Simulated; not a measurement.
**CdH₇NOSi₂: trial inputs and their diagnosis**

Aim: try 3 inputs for CdH₇NOSi₂ as typed, read how each ends, and find what has to change.

The runs use an electronic-structure code, Gaussian basis; the settings change from run to run.

### Step 1. The molecule

The structure was relaxed beforehand with PBE0-D4 in a triple-zeta def2 set. Cd takes a core potential in def2 sets; no spin-orbit term is included.

SMILES `[OH][Cd][N]([SiH3])[SiH3]`, 12 atoms, charge 0, spin multiplicity 1.

Atoms are counted from 1 here; the program's logs count them from 0.

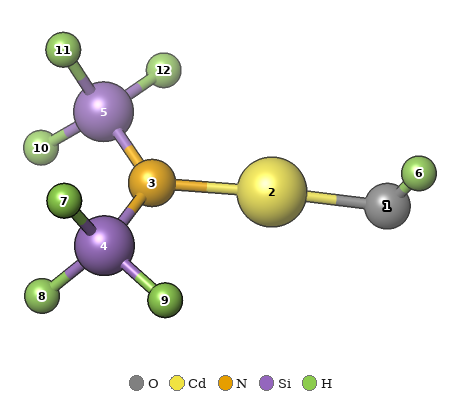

The structure; oxygen grey, cadmium yellow, nitrogen amber, silicon purple, hydrogen green; atoms are numbered from 1 in the order of the file.

### Step 2. Input 1

in.yaml

```yaml
crystal:
  periodic: [false, false, false]
  atoms:
    - {symbol: O, position_ang: [0.091663, 3.627788, 0.978160]}
    - {symbol: Cd, position_ang: [0.027040, 1.744651, 0.448788]}
    - {symbol: N, position_ang: [0.050276, -0.215904, 0.002822]}
    - {symbol: Si, position_ang: [-1.087571, -1.237525, 0.790205]}
    - {symbol: Si, position_ang: [1.185709, -0.765513, -1.166408]}
    - {symbol: H, position_ang: [-0.482173, 4.182934, 0.445356]}
    - {symbol: H, position_ang: [-2.038822, -1.870969, -0.167939]}
    - {symbol: H, position_ang: [-0.423758, -2.337039, 1.546972]}
    - {symbol: H, position_ang: [-1.881504, -0.420017, 1.753201]}
    - {symbol: H, position_ang: [2.091531, -1.814751, -0.617901]}
    - {symbol: H, position_ang: [0.523820, -1.338904, -2.373594]}
    - {symbol: H, position_ang: [2.020790, 0.390251, -1.605563]}
basis:
  gaussian: {orbitals: def2-mTZVP}
hamiltonian: {xc: {name: PBE1PBE}}
```

The run is started by

```console
dft run in.yaml --threads 4 --pin off --events-out ev --progress --plain --max-ram 11315MiB
```

What it wrote:

```text
Error: YAML parse error: error: line 18 column 19: hamiltonian.xc: no functional is named "PBE1PBE"; the names, which are not case-sensitive, are SVWN5, SPW92, PBE, PBE0, PBEsol, revPBE, revPBE0, RPBE, rPW86-PBE, HSE06, wPBEh, LC-wPBE, HISS, HF, BLYP, B3LYP, B3LYP5, BHLYP, CAM-B3LYP, r2SCAN, r2SCANh, r2SCAN0, r2SCAN50, B97, wB97, wB97X, wB97X-V, B97M-V, wB97M-V, B2PLYP, B2GP-PLYP, PBE0-DH, PBE-QIDH
  --> <input>:18:19
   |
16 | basis:
17 |   gaussian: {orbitals: def2-mTZVP}
18 | hamiltonian: {xc: {name: PBE1PBE}}
   |                   ^ hamiltonian.xc: no functional is named "PBE1PBE"; the names, which are not case-sensitive, are SVWN5, SPW92, PBE, PBE0, PBEsol, revPBE, revPBE0, RPBE, rPW86-PBE, HSE06, wPBEh, LC-wPBE, HISS, HF, BLYP, B3LYP, B3LYP5, BHLYP, CAM-B3LYP, r2SCAN, r2SCANh, r2SCAN0, r2SCAN50, B97, wB97, wB97X, wB97X-V, B97M-V, wB97M-V, B2PLYP, B2GP-PLYP, PBE0-DH, PBE-QIDH
```

Run time: 0.05 s. Hardware: 4 threads of Intel Xeon 6975P-C, shared host.

Diagnosis: Refused before any calculation. The method's name isn't one that the program takes here. To mend it, name a functional that the program knows.

### Step 3. Input 2

in.yaml

```yaml
crystal:
  periodic: [false, false, false]
  atoms:
    - {symbol: O, position_ang: [0.091663, 3.627788, 0.978160]}
    - {symbol: Cd, position_ang: [0.027040, 1.744651, 0.448788]}
    - {symbol: N, position_ang: [0.050276, -0.215904, 0.002822]}
    - {symbol: Si, position_ang: [-1.087571, -1.237525, 0.790205]}
    - {symbol: Si, position_ang: [1.185709, -0.765513, -1.166408]}
    - {symbol: H, position_ang: [-0.482173, 4.182934, 0.445356]}
    - {symbol: H, position_ang: [-2.038822, -1.870969, -0.167939]}
    - {symbol: H, position_ang: [-0.423758, -2.337039, 1.546972]}
    - {symbol: H, position_ang: [-1.881504, -0.420017, 1.753201]}
    - {symbol: H, position_ang: [2.091531, -1.814751, -0.617901]}
    - {symbol: H, position_ang: [0.523820, -1.338904, -2.373594]}
    - {symbol: H, position_ang: [2.020790, 0.390251, -1.605563]}
basis:
  gaussian: {orbitals: ANO-RCC-VTZP, fitting: {mean_field: cc-pVTZ-jkfit}}
magnetization: {spin_polarized: true, initial_magnetization: 2}
hamiltonian: {xc: {name: HF}}
correlation: {method: mp2, frozen_orbitals: {O: 0}}
accuracy: high
output: {forces: true}
```

Launched as before.

What it wrote:

```text
Functional definition: HF
  name "HF"
  cite "Fock, Z. Phys. 61, 126 (1930) doi:10.1007/BF01340294"
  parent pbe
  exchange = exact_x
  correlation = 0
Error: "frozen_orbitals" has no count for Cd
```

It took 0.05 s on 4 threads of Intel Xeon 6975P-C, shared host.

**Diagnosis.** The program refused the input. Frozen orbitals are typed for one element alone, and the program wants a count for each. It also asks for charge 0 and multiplicity 3, another species or state than the molecule above. Fix: leave frozen_orbitals out, or give every element a count that its core really has, and set charge and spin to those of the species named.

### Step 4. Input 3

in.yaml

```yaml
crystal:
  periodic: [false, false, false]
  atoms:
    - {symbol: O, position_ang: [0.087996, 3.482676, 0.939033]}
    - {symbol: Cd, position_ang: [0.025958, 1.674865, 0.430837]}
    - {symbol: N, position_ang: [0.048265, -0.207268, 0.002709]}
    - {symbol: Si, position_ang: [-1.044068, -1.188024, 0.758597]}
    - {symbol: Si, position_ang: [1.138281, -0.734892, -1.119751]}
    - {symbol: H, position_ang: [-0.462886, 4.015616, 0.427542]}
    - {symbol: H, position_ang: [-1.957269, -1.796130, -0.161222]}
    - {symbol: H, position_ang: [-0.406807, -2.243558, 1.485094]}
    - {symbol: H, position_ang: [-1.806243, -0.403217, 1.683073]}
    - {symbol: H, position_ang: [2.007869, -1.742161, -0.593185]}
    - {symbol: H, position_ang: [0.502868, -1.285348, -2.278650]}
    - {symbol: H, position_ang: [1.939958, 0.374641, -1.541340]}
basis:
  gaussian: {orbitals: def2-TZVPP}
hamiltonian: {xc: {name: HF}}
correlation: {active_space: {window: {electrons: 6, orbitals: 2}}}
scf: {lower_state_search: light}
output: {forces: true}
```

The command is unchanged.

What it wrote:

```text
Functional definition: HF
  name "HF"
  cite "Fock, Z. Phys. 61, 126 (1930) doi:10.1007/BF01340294"
  parent pbe
  exchange = exact_x
  correlation = 0
1795 factors; integrals over basis functions are off by at most 1.2e-3 eV
mean field evaluation 1: about -23890.7215 eV, gradient 5.7e1 eV
mean field evaluation 2: about -23891.2560 eV, gradient 5.7e1 eV
mean field evaluation 4: about -23897.5927 eV, gradient 4.4e0 eV
mean field evaluation 8: about -23897.6778 eV, gradient 3.7e-1 eV
mean field -23897.67833422 eV, -878.2234803543 hartree, gradient 7.7e-6 eV, S^2 0.000000; 0 other end points of the search recorded, 0 dependent functions left out
reference -23897.67833422 eV, -878.2234803543 hartree; 35, 35 occupied and 265, 265 virtual orbitals, 1795 factors
Error: 6 electrons in 2 orbitals form no window around the highest filled level of the reference
```

Run time: 2.5 s. Hardware: 4 threads of Intel Xeon 6975P-C, shared host; peak memory 0.89 GiB.

What is wrong: It ended in an error. The active space doesn't fit the electrons. Its coordinates are also moved off the relaxed structure. Cure: choose a window whose electrons and orbitals fit the reference.

### Step 5. Summary

```
input               level                ended                                                                                    cause    time
    1  PBE1PBE/def2-mTZVP              refused                                  the method's name isn't one that the program takes here  0.05 s
    2    MP2/ANO-RCC-VTZP              refused  frozen orbitals are typed for one element alone, and the program wants a count for each  0.05 s
    3       HF/def2-TZVPP  stopped by an error                                               the active space doesn't fit the electrons   2.5 s
```

In words: 2 refused, 1 stopped by an error. A refusal costs next to no computing time.
